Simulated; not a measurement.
**ZnHgSeS (interface cell): density, localisation and related maps**

Input file:

```
crystal:
  lattice:
    - [4.0063895708, 0.0, 0.0]
    - [-2.0031947854, 3.4696351457, 0.0]
    - [12.0191396019, -6.9392534846, 20.5350049763]
  atoms:
    - { symbol: Se, position: [0.9513027838, 0.0486972162, 0.0243486671] }
    - { symbol: Zn, position: [0.2049868677, -0.2049868677, 0.0641733882] }
    - { symbol: Se, position: [0.9660391197, 0.0339608803, 0.1836475516] }
    - { symbol: Zn, position: [0.2197232037, -0.2197232037, 0.2234722728] }
    - { symbol: Se, position: [0.9807754556, 0.0192245444, 0.3429464361] }
    - { symbol: Zn, position: [0.2344595396, -0.2344595396, 0.3827711573] }
    - { symbol: S, position: [0.9934433183, 0.0065566817, 0.5032795136] }
    - { symbol: Hg, position: [0.2217916769, -0.2217916769, 0.5557714131] }
    - { symbol: S, position: [0.9787069823, 0.0212930177, 0.6773139624] }
    - { symbol: Hg, position: [0.207055341, -0.207055341, 0.7298058619] }
    - { symbol: S, position: [0.9639706464, 0.0360293536, 0.8513484113] }
    - { symbol: Hg, position: [0.1923190051, -0.1923190051, 0.9038403107] }
basis:
  ecutwfc: 500
kpoints:
  mp_grid: { grid: [9, 9, 2] }
hamiltonian:
  xc: r2scan
scf:
  occupations: { method: gaussian, width: 0.1 }
output:
  forces: true
  stress: true
  eigenvalues: true
  populations: true
  write_density: true
  write_potential: true
  elf: true
  volumetric_format: npy
relax:
  adjacent_minimum: "off"
  f_tol: 0.02
  max_steps: 70
  cell: { fix: [a, b, gamma], stress_tol: 0.15 }
```

Command:

```sh
dft run input.yaml --threads 2 --pin off --max-ram 5120MiB --backend cpu --events-out ev --progress --plain --runs-dir out
```

The fields are those of the run's last geometry, not of the input's.

The calculation used DFT r2SCAN, scalar-relativistic, plane waves, PAW.

In a PAW calculation such maps are meaningful between the atoms, not at the nuclei.

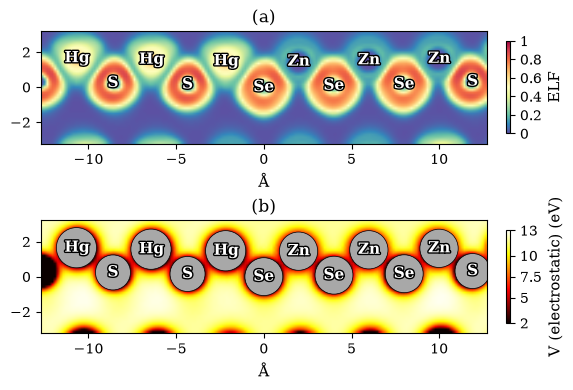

Figure 1. (a) ELF; (b) electrostatic potential (local pseudopotential plus Hartree) felt by an electron on the (110) plane of the calculation cell. Grey discs cover the atomic cores in the potential map.

Read the bonding off the picture.

Atoms in the plane: Se, Zn, S and Hg. Zn–S (2.31 Å): the ELF peaks at about 0.90 in the valence shell of S, 0.8 Å from its nucleus, and is about 0.60 at the midpoint. Zn–Se (2.44 Å): the ELF is about 0.60 at the midpoint. Hg–S (2.51 Å): the ELF peaks at about 0.85 in the valence shell of S, 0.8 Å from its nucleus, and drops to about 0.20 between the two atoms. Hg–Se (2.63 Å): the ELF is about 0.35 at the midpoint and 0.20 at its lowest between the atoms. The features right at Hg lie inside the PAW spheres, where the map follows smoothed inner orbitals and isn't to be read closely. Outside the cores the potential energy rises away from the atoms and is highest about 2.3 Å from the nearest atoms; its zero is arbitrary.

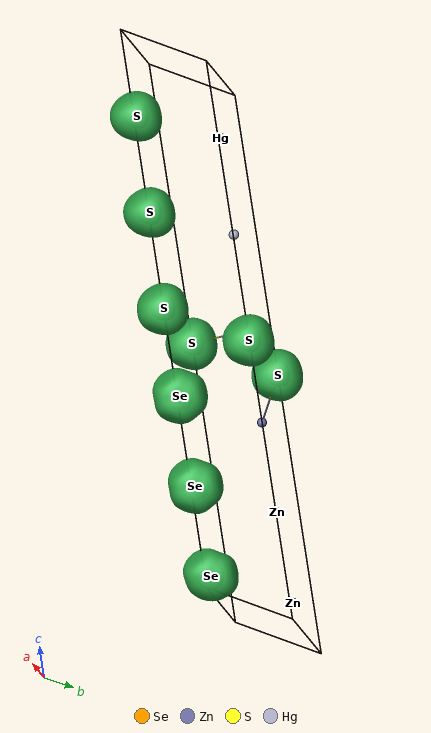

Figure 2. Isosurface of the ELF at 0.7 (green), seen at an oblique angle. Only the valence region is drawn (cores and ρ < 0.01 e/Å³ removed). Sticks mark near contacts.

What do the ELF domains correspond to?

The surface consists of three regions wrapped around S (the valence shell of each) and three regions wrapped around Se (the valence shell of each), counted in one cell of 12 atoms. Any copies at cell faces, edges or corners count once.

Does the calculation make it a metal, or give it a gap?

It is gapped, with a Kohn–Sham gap of 0.39 eV on the k-point mesh (the band edges may lie off the mesh, which would make the gap smaller).

Run time: the r2SCAN cell relaxation behind this (12 atoms in its input) took 7.8 min on 2 threads of Intel Xeon 6975P-C (Granite Rapids), with a peak memory of 2.1 GiB. The host was shared, so the time is rough. The program was a development build.
